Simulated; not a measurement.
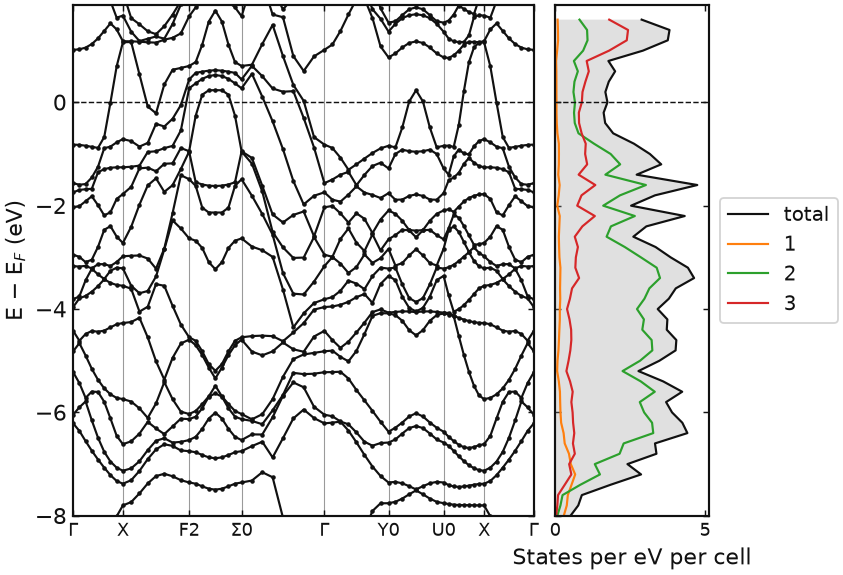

Band structure and density of states. Energies are counted from the Fermi level. The path runs straight from each named point to the next. The partial curves are projected on Löwdin-orthogonalised atomic shells.

Calculation on MoPt2, space group Immm (No. 71), 3 atoms in the cell.

Level of theory: DFT, PBE, PAW with the program's default frozen-core files, scalar-relativistic, no spin polarisation, 12×16×18 k mesh, 420 eV cutoff, Fermi-Dirac smearing of 0.08 eV.

### The numbered curves are projections. Which is which? The candidates: Mo 4d, Pt 5d, Pt 6s.

1 is Pt 6s; 2 is Pt 5d; 3 is Mo 4d.

### Metal, semiconductor or insulator?

A metal: 4 bands cross the Fermi level along this path.

The atoms aren't at rest in this cell (largest force 5.2 eV/Å), so the relaxed material can differ. The cell is at 22 GPa in this functional. Spin-orbit coupling is left out, which matters for Pt.

Cost: the run behind this (3 atoms in its input) took 2.2 min of wall time on one thread (processor not recorded). The program was a development build.
